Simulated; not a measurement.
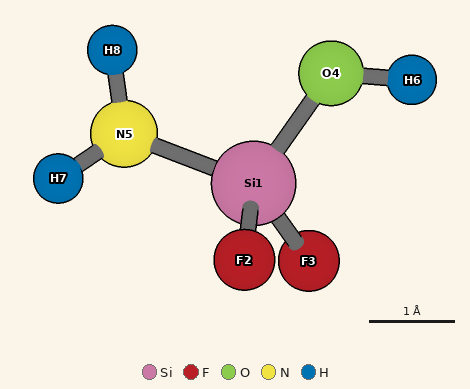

Figure 1. The input geometry (ball-and-stick view, seen at a tilt; atoms are numbered from 1 in the order of the input). Bond lengths as drawn: F–Si 1.58 Å, H–N 1.01 Å, H–O 0.96 Å, N–Si 1.71 Å and O–Si 1.62 Å.

Geometry relaxation of SiNH₃OF₂

The run: geometry relaxation of SiNH₃OF₂. Method and program: RKS PBE0-D4/def2-TZVP.

Figures and captions count atoms from 1; the log counts them from 0 in places.

## Output
```
Functional definition: PBE0
  name "PBE0"
  cite "Adamo & Barone, J. Chem. Phys. 110, 6158 (1999) doi:10.1063/1.478522"
  cite "Perdew, Burke & Ernzerhof, Phys. Rev. Lett. 77, 3865 (1996) doi:10.1103/PhysRevLett.77.3865"
  parent pbe
  parameter a = 0.25
  parameter kappa = 0.804
  parameter beta = 0.06672455060314922
  exchange = (1 - a)*pbe_x(kappa = kappa, mu = beta*pi^2/3) + a*exact_x
  correlation = pbe_c(beta = beta)
1018 factors; their error is unknown
mean field evaluation 1: about -16885.1105 eV, gradient 8.2e1 eV
mean field evaluation 2: about -16875.8721 eV, gradient 1.1e2 eV
mean field evaluation 4: about -16895.4450 eV, gradient 4.8e0 eV
mean field evaluation 8: about -16895.5391 eV, gradient 4.0e-2 eV
mean field evaluation 16: about -16895.5392 eV, gradient 4.7e-5 eV
mean field -16895.53915025 eV, -620.8996115641 hartree, gradient 4.7e-5 eV, S^2 0.000000; 0 other end points of the search recorded, 0 dependent functions left out
the calculation of the forces begins
reference -16895.53917470 eV, -620.8996124625 hartree; 25, 25 occupied and 154, 154 virtual orbitals, 1018 factors
relax step   1: F+E_penalty+E_count = -16895.66508558 eV  Δ(F+E_penalty+E_count) = +0.000e0 eV  max|allowed force component| = 8.818e-1 eV/Å  Δτ_max = 0.0000 Å  (27 SCF iters, accepted)
these checks for a lower state are left out or cut short: starts, cluster_reference, orbital_swaps, neighbouring_geometries, increment
1018 factors; their error is unknown
mean field -16895.55971003 eV, -620.9003671220 hartree, gradient 1.2e-5 eV, S^2 0.000000; 0 other end points of the search recorded, 0 dependent functions left out
[... from here on the field's lines of each further geometry are left out, up to the last ...]
relax step   2: F+E_penalty+E_count = -16895.68564915 eV  Δ(F+E_penalty+E_count) = -2.056e-2 eV  max|allowed force component| = 5.715e-1 eV/Å  Δτ_max = 0.0173 Å  (30 SCF iters, accepted)
relax step   3: F+E_penalty+E_count = -16895.71070475 eV  Δ(F+E_penalty+E_count) = -2.506e-2 eV  max|allowed force component| = 3.539e-1 eV/Å  Δτ_max = 0.0500 Å  (30 SCF iters, accepted)
relax step   4: F+E_penalty+E_count = -16895.68322400 eV  Δ(F+E_penalty+E_count) = +2.748e-2 eV  max|allowed force component| = 1.560e0 eV/Å  Δτ_max = 0.1101 Å  (29 SCF iters, rejected (line search))
relax step   5: F+E_penalty+E_count = -16895.72264132 eV  Δ(F+E_penalty+E_count) = -1.194e-2 eV  max|allowed force component| = 1.118e-1 eV/Å  Δτ_max = 0.0523 Å  (29 SCF iters, accepted)
relax step   6: F+E_penalty+E_count = -16895.73073104 eV  Δ(F+E_penalty+E_count) = -8.090e-3 eV  max|allowed force component| = 8.668e-2 eV/Å  Δτ_max = 0.0676 Å  (30 SCF iters, accepted)
relax step   7: F+E_penalty+E_count = -16895.73549483 eV  Δ(F+E_penalty+E_count) = -4.764e-3 eV  max|allowed force component| = 1.395e-1 eV/Å  Δτ_max = 0.0831 Å  (30 SCF iters, accepted)
relax step   8: F+E_penalty+E_count = -16895.73569407 eV  Δ(F+E_penalty+E_count) = -1.992e-4 eV  max|allowed force component| = 2.124e-1 eV/Å  Δτ_max = 0.0195 Å  (31 SCF iters, accepted)
relax step   9: F+E_penalty+E_count = -16895.73977521 eV  Δ(F+E_penalty+E_count) = -4.081e-3 eV  max|allowed force component| = 2.208e-2 eV/Å  Δτ_max = 0.0848 Å  (30 SCF iters, accepted)
relax step  10: F+E_penalty+E_count = -16895.73943678 eV  Δ(F+E_penalty+E_count) = +3.384e-4 eV  max|allowed force component| = 2.075e-1 eV/Å  Δτ_max = 0.0250 Å  (31 SCF iters, rejected (line search))
relax step  11: F+E_penalty+E_count = -16895.74001944 eV  Δ(F+E_penalty+E_count) = -2.442e-4 eV  max|allowed force component| = 3.527e-2 eV/Å  Δτ_max = 0.0122 Å  (31 SCF iters, accepted)
relax step  12: F+E_penalty+E_count = -16895.74017010 eV  Δ(F+E_penalty+E_count) = -1.507e-4 eV  max|allowed force component| = 2.044e-2 eV/Å  Δτ_max = 0.0441 Å  (30 SCF iters, accepted)
relax step  13: F+E_penalty+E_count = -16895.74026123 eV  Δ(F+E_penalty+E_count) = -9.114e-5 eV  max|allowed force component| = 5.656e-3 eV/Å  Δτ_max = 0.0091 Å  (32 SCF iters, accepted)
the calculation of the forces begins
reference -16895.61433798 eV, -620.9023746621 hartree; 25, 25 occupied and 154, 154 virtual orbitals, 1018 factors
relax step  14: F+E_penalty+E_count = -16895.74026955 eV  Δ(F+E_penalty+E_count) = -8.321e-6 eV  max|allowed force component| = 8.512e-4 eV/Å  Δτ_max = 0.0027 Å  (33 SCF iters, accepted)
```

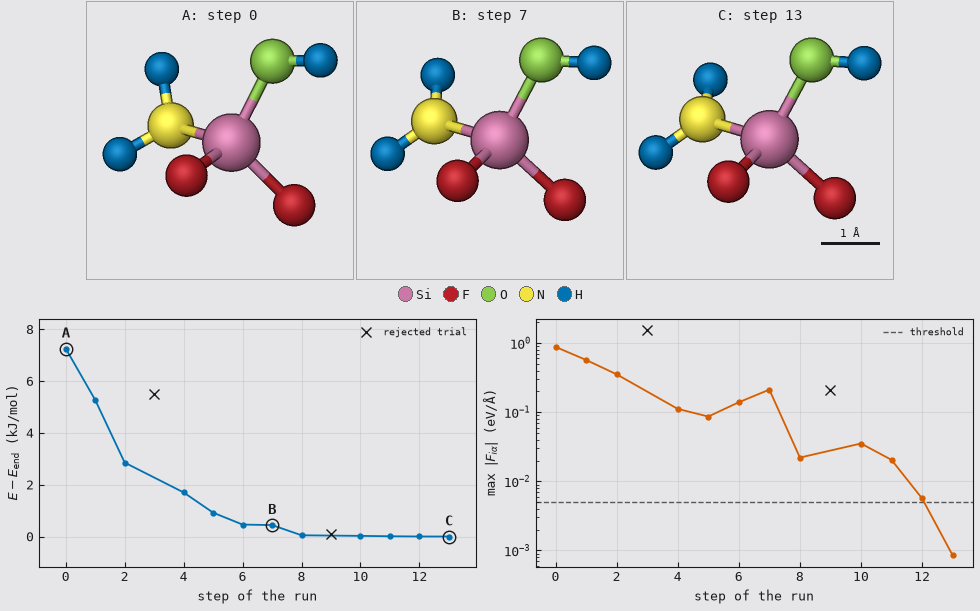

Figure 2. Frames of the relaxation (ball-and-stick view, seen at a tilt) above the curves, on which the letters mark them (the first geometry is step 0 here and step 1 in the log).

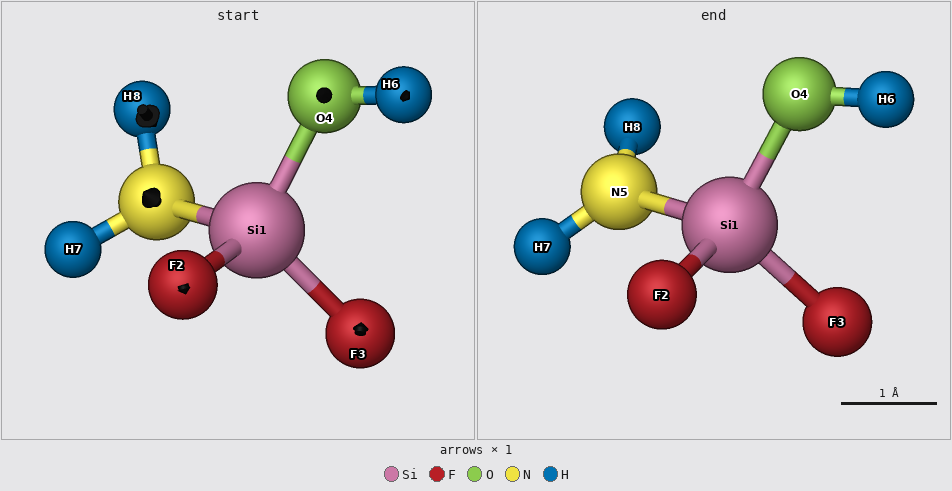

Figure 3. Before (left) and after (right) the relaxation, at one scale (ball-and-stick view, seen at a tilt). The black arrows give the displacements, at true length. After 13 geometry steps the energy has fallen by 7.25 kJ/mol. Largest force component: 0.88 eV/Å at the start, 0.00085 eV/Å at the end. The line search rejected the trial steps at points 3, 9 (counted from 0) and went back. H8 moves most after the best rigid fit: 0.38 Å. Largest moves by element: H 0.38 Å, N 0.27 Å, O 0.15 Å, F 0.14 Å, Si 0.08 Å. Distances before and after: Si1–N5 1.715 → 1.674 Å, Si1–F3 1.578 → 1.591 Å, N5–H7 1.014 → 1.004 Å. Among the angles that change: Si1–N5–H7 113.9° → 122.8°, Si1–N5–H8 114.9° → 122.6°, F3–Si1–N5 111.8° → 115.7°. (Atoms are counted from 1 in the order of the input.)

```
1018 factors; their error is unknown
mean field -16895.61431347 eV, -620.9023737615 hartree, gradient 5.8e-5 eV, S^2 0.000000; 1 other end points of the search recorded, 0 dependent functions left out
the calculation of the forces begins
reference -16895.61433798 eV, -620.9023746621 hartree; 25, 25 occupied and 154, 154 virtual orbitals, 1018 factors
Total energy: -16895.74029406 eV, -620.9070034625 hartree
Atom 0 at    -1.410294     0.058984     0.967367 Å, force    -0.000119     0.000018    -0.000182 eV/Å
Atom 1 at    -1.524975     1.412568     0.154065 Å, force    -0.000189    -0.000346     0.000471 eV/Å
Atom 2 at    -1.500994    -1.066938    -0.153261 Å, force     0.000550     0.000005    -0.000368 eV/Å
Atom 3 at    -2.640826    -0.178890     1.992336 Å, force     0.000169     0.000708    -0.000172 eV/Å
Atom 4 at     0.017849     0.103079     1.838947 Å, force     0.000233     0.000851    -0.000453 eV/Å
Atom 5 at    -3.419855    -0.624398     1.656893 Å, force    -0.000281    -0.000335     0.000364 eV/Å
Atom 6 at     0.836732     0.587458     1.517479 Å, force    -0.000380    -0.000833     0.000283 eV/Å
Atom 7 at     0.191725    -0.499185     2.623460 Å, force     0.000017    -0.000067     0.000057 eV/Å
Dipole moment:     0.134808    -0.204728     0.251934 e Å
```

## Trajectory as extended XYZ (Å, eV, eV/Å), 13 of the 14 frames kept, from step=1 to step=14
```
8
Properties=species:S:1:pos:R:3:forces:R:3 step=1 energy=-16895.66509
Si   -1.3857    0.0080    0.9151    0.6864  -0.3373   0.8818
F    -1.5401    1.4367    0.2601   -0.0187   0.1274  -0.2308
F    -1.4914   -1.0175   -0.2801   -0.0522   0.0132  -0.2249
O    -2.5436   -0.2877    2.0023   -0.2318  -0.0182  -0.0050
N     0.1021   -0.1423    1.7541   -0.5105   0.4827  -0.5104
H    -3.4144   -0.5589    1.7099    0.0152  -0.0033   0.0050
H     0.8010    0.5373    1.4746    0.0345  -0.2384   0.1967
H     0.0215   -0.1830    2.7613    0.0770  -0.0260  -0.1124
8
Properties=species:S:1:pos:R:3:forces:R:3 step=2 energy=-16895.68565
Si   -1.3864    0.0084    0.9268    0.4518  -0.2217   0.5715
F    -1.5442    1.4329    0.2576   -0.0209   0.0920  -0.1603
F    -1.4890   -1.0132   -0.2746   -0.0503  -0.0067  -0.1644
O    -2.5573   -0.2875    2.0029   -0.0896   0.0011  -0.0030
N     0.0998   -0.1289    1.7510   -0.4217   0.3520  -0.2924
H    -3.4236   -0.5629    1.7016    0.0198  -0.0069  -0.0107
H     0.8163    0.5292    1.4753    0.0409  -0.1555   0.1014
H     0.0337   -0.1853    2.7567    0.0701  -0.0544  -0.0421
8
Properties=species:S:1:pos:R:3:forces:R:3 step=3 energy=-16895.71071
Si   -1.3885    0.0180    0.9449   -0.1506   0.0335  -0.1619
F    -1.5646    1.4280    0.2332    0.0241  -0.0608   0.0355
F    -1.4884   -1.0052   -0.2636   -0.0229  -0.0059   0.0047
O    -2.5756   -0.2780    2.0053    0.0385   0.0108   0.0242
N     0.0790   -0.0834    1.7532    0.1824   0.2170   0.3539
H    -3.4273   -0.5782    1.6869    0.0260  -0.0084  -0.0199
H     0.8531    0.5054    1.4807   -0.1041  -0.1319  -0.0092
H     0.0616   -0.2139    2.7566    0.0066  -0.0542  -0.2273
8
Properties=species:S:1:pos:R:3:forces:R:3 step=4 energy=-16895.68322 accepted=F
Si   -1.3966    0.0502    0.9408    0.1865   0.0911   0.1824
F    -1.5415    1.4398    0.1902    0.0513  -0.0384  -0.0005
F    -1.4792   -1.0111   -0.2337   -0.1074  -0.0741  -0.0398
O    -2.6000   -0.1899    1.9962    0.1716   0.0155   0.0409
N     0.0554   -0.0152    1.7914   -1.1591   0.1609  -1.5605
H    -3.3800   -0.6622    1.7188   -0.1907  -0.1001  -0.0942
H     0.8386    0.4979    1.4753    0.7711   0.3228   0.0384
H     0.0528   -0.3168    2.7183    0.2766  -0.3777   1.4332
8
Properties=species:S:1:pos:R:3:forces:R:3 step=5 energy=-16895.72264
Si   -1.3957    0.0331    0.9450    0.0095   0.0646  -0.0813
F    -1.5660    1.4301    0.2094    0.0345  -0.0504   0.0335
F    -1.4917   -1.0081   -0.2502   -0.0310  -0.0129   0.0381
O    -2.5884   -0.2458    2.0036    0.0064  -0.0312   0.0041
N     0.0655   -0.0375    1.7695   -0.1118   0.0627   0.0619
H    -3.4159   -0.6113    1.6882    0.0415   0.0060  -0.0090
H     0.8670    0.4964    1.4820    0.0106  -0.0210   0.0140
H     0.0746   -0.2642    2.7499    0.0403  -0.0179  -0.0614
8
Properties=species:S:1:pos:R:3:forces:R:3 step=6 energy=-16895.73073
Si   -1.4031    0.0503    0.9448    0.0341   0.0473   0.0145
F    -1.5484    1.4345    0.1837    0.0069  -0.0478   0.0179
F    -1.5061   -1.0187   -0.2257   -0.0267  -0.0122   0.0094
O    -2.6041   -0.2139    1.9995    0.0542   0.0112  -0.0117
N     0.0467    0.0107    1.7847   -0.0867   0.0617  -0.0584
H    -3.3989   -0.6478    1.6894   -0.0139  -0.0099  -0.0238
H     0.8711    0.5034    1.4926    0.0048   0.0000   0.0002
H     0.0921   -0.3258    2.7283    0.0273  -0.0503   0.0519
8
Properties=species:S:1:pos:R:3:forces:R:3 step=7 energy=-16895.73550
Si   -1.4072    0.0582    0.9475    0.0070   0.0341   0.0365
F    -1.5208    1.4302    0.1639   -0.0282  -0.0185  -0.0129
F    -1.5234   -1.0363   -0.1997   -0.0029  -0.0030   0.0125
O    -2.6190   -0.1866    1.9952    0.0007  -0.0131  -0.0421
N     0.0321    0.0503    1.8003   -0.0466   0.0610  -0.1062
H    -3.3898   -0.6660    1.6878    0.0193   0.0229  -0.0040
H     0.8591    0.5385    1.5108    0.0191   0.0165  -0.0232
H     0.1183   -0.3956    2.6916    0.0316  -0.1000   0.1395
8
Properties=species:S:1:pos:R:3:forces:R:3 step=9 energy=-16895.73977
Si   -1.4096    0.0613    0.9632   -0.0176  -0.0057  -0.0221
F    -1.5332    1.4171    0.1549    0.0013   0.0161   0.0116
F    -1.5016   -1.0523   -0.1694    0.0005  -0.0160   0.0156
O    -2.6338   -0.1856    1.9943    0.0113   0.0014  -0.0084
N     0.0203    0.0965    1.8313    0.0029   0.0061   0.0112
H    -3.4127   -0.6361    1.6650    0.0105   0.0056  -0.0026
H     0.8515    0.5577    1.5085   -0.0047   0.0108  -0.0143
H     0.1684   -0.4660    2.6494   -0.0041  -0.0183   0.0089
8
Properties=species:S:1:pos:R:3:forces:R:3 step=10 energy=-16895.73944 accepted=F
Si   -1.4097    0.0543    0.9637    0.0222   0.2075  -0.0133
F    -1.5276    1.4137    0.1540    0.0027  -0.0789   0.0569
F    -1.5000   -1.0579   -0.1661   -0.0145  -0.0876  -0.0394
O    -2.6347   -0.1835    1.9945   -0.0059  -0.0200  -0.0026
N     0.0192    0.0964    1.8335   -0.0580   0.0037  -0.0354
H    -3.4184   -0.6250    1.6653   -0.0071  -0.0034  -0.0049
H     0.8401    0.5774    1.5172    0.0506   0.0376  -0.0354
H     0.1806   -0.4827    2.6353    0.0100  -0.0590   0.0741
8
Properties=species:S:1:pos:R:3:forces:R:3 step=11 energy=-16895.74002
Si   -1.4099    0.0613    0.9641   -0.0112   0.0046  -0.0117
F    -1.5321    1.4170    0.1551    0.0011   0.0006   0.0075
F    -1.5004   -1.0562   -0.1649    0.0009  -0.0073   0.0081
O    -2.6348   -0.1844    1.9942    0.0054   0.0043  -0.0037
N     0.0181    0.1011    1.8352    0.0349  -0.0133   0.0351
H    -3.4132   -0.6331    1.6621   -0.0065  -0.0027  -0.0021
H     0.8481    0.5624    1.5079   -0.0157  -0.0025   0.0021
H     0.1735   -0.4754    2.6436   -0.0088   0.0163  -0.0353
8
Properties=species:S:1:pos:R:3:forces:R:3 step=12 energy=-16895.74017
Si   -1.4101    0.0592    0.9661    0.0067  -0.0109   0.0086
F    -1.5237    1.4107    0.1494    0.0045   0.0084   0.0109
F    -1.5024   -1.0680   -0.1530   -0.0018  -0.0065   0.0028
O    -2.6398   -0.1760    1.9928   -0.0040  -0.0018  -0.0061
N     0.0178    0.1010    1.8385   -0.0044   0.0166  -0.0204
H    -3.4187   -0.6236    1.6600   -0.0040   0.0004  -0.0021
H     0.8334    0.5958    1.5247    0.0002  -0.0074   0.0013
H     0.1928   -0.5064    2.6187    0.0027   0.0013   0.0051
8
Properties=species:S:1:pos:R:3:forces:R:3 step=13 energy=-16895.74026
Si   -1.4103    0.0586    0.9679   -0.0014   0.0022  -0.0049
F    -1.5239    1.4123    0.1544   -0.0013  -0.0025   0.0009
F    -1.5019   -1.0678   -0.1522    0.0021   0.0001  -0.0022
O    -2.6416   -0.1787    1.9920   -0.0001   0.0014   0.0020
N     0.0183    0.1027    1.8386   -0.0031  -0.0037   0.0057
H    -3.4207   -0.6238    1.6560    0.0032   0.0010   0.0012
H     0.8359    0.5899    1.5183    0.0007   0.0001  -0.0008
H     0.1935   -0.5004    2.6222    0.0000   0.0015  -0.0018
8
Properties=species:S:1:pos:R:3:forces:R:3 step=14 energy=-16895.74027
Si   -1.4103    0.0590    0.9674   -0.0001   0.0000  -0.0002
F    -1.5250    1.4126    0.1541   -0.0002  -0.0003   0.0005
F    -1.5010   -1.0669   -0.1533    0.0006   0.0000  -0.0004
O    -2.6408   -0.1789    1.9923    0.0002   0.0007  -0.0002
N     0.0178    0.1031    1.8389    0.0002   0.0009  -0.0005
H    -3.4199   -0.6244    1.6569   -0.0003  -0.0003   0.0004
H     0.8367    0.5875    1.5175   -0.0004  -0.0008   0.0003
H     0.1917   -0.4992    2.6235    0.0000  -0.0001   0.0001
```

The run was set up as follows.

## Input file
```yaml
crystal:
  periodic: [false, false, false]
  atoms:
    - {symbol: Si, position_ang: [-1.385729, 0.008042, 0.915133]}
    - {symbol: F, position_ang: [-1.540118, 1.436749, 0.260054]}
    - {symbol: F, position_ang: [-1.491361, -1.017487, -0.280145]}
    - {symbol: O, position_ang: [-2.543623, -0.287685, 2.002350]}
    - {symbol: N, position_ang: [0.102112, -0.142269, 1.754130]}
    - {symbol: H, position_ang: [-3.414429, -0.558943, 1.709932]}
    - {symbol: H, position_ang: [0.800989, 0.537318, 1.474575]}
    - {symbol: H, position_ang: [0.021520, -0.183047, 2.761256]}
basis:
  gaussian: {orbitals: def2-TZVP}
hamiltonian: {xc: pbe0, dispersion: d4}
relax: {f_tol: 0.005, max_steps: 200}
```

Launched with:
```bash
dft run in.yaml --threads 4 --pin off --events-out ev --progress --plain --max-ram 46080MiB --backend cuda --devices 0, --max-vram 37GiB
```

## Summary

- outcome: converged
- total energy: −16895.7403 eV
- mean-field energy: −16895.6143 eV
- dispersion energy: −0.1260 eV
- SCF solution under orbital rotations: stable
- largest force (length of the vector) at the end: 0.001 eV/Å
- dipole moment: 1.69 D
- hardware: 4 CPU threads, shared host
- wall time: 7.5 s (CPU time 16 s)
- peak memory: 0.92 GiB

Hardware used: one NVIDIA H100 GPU, with 4 threads of AMD EPYC 7R13. The machine and GPU were shared with other jobs. The program was a development build.
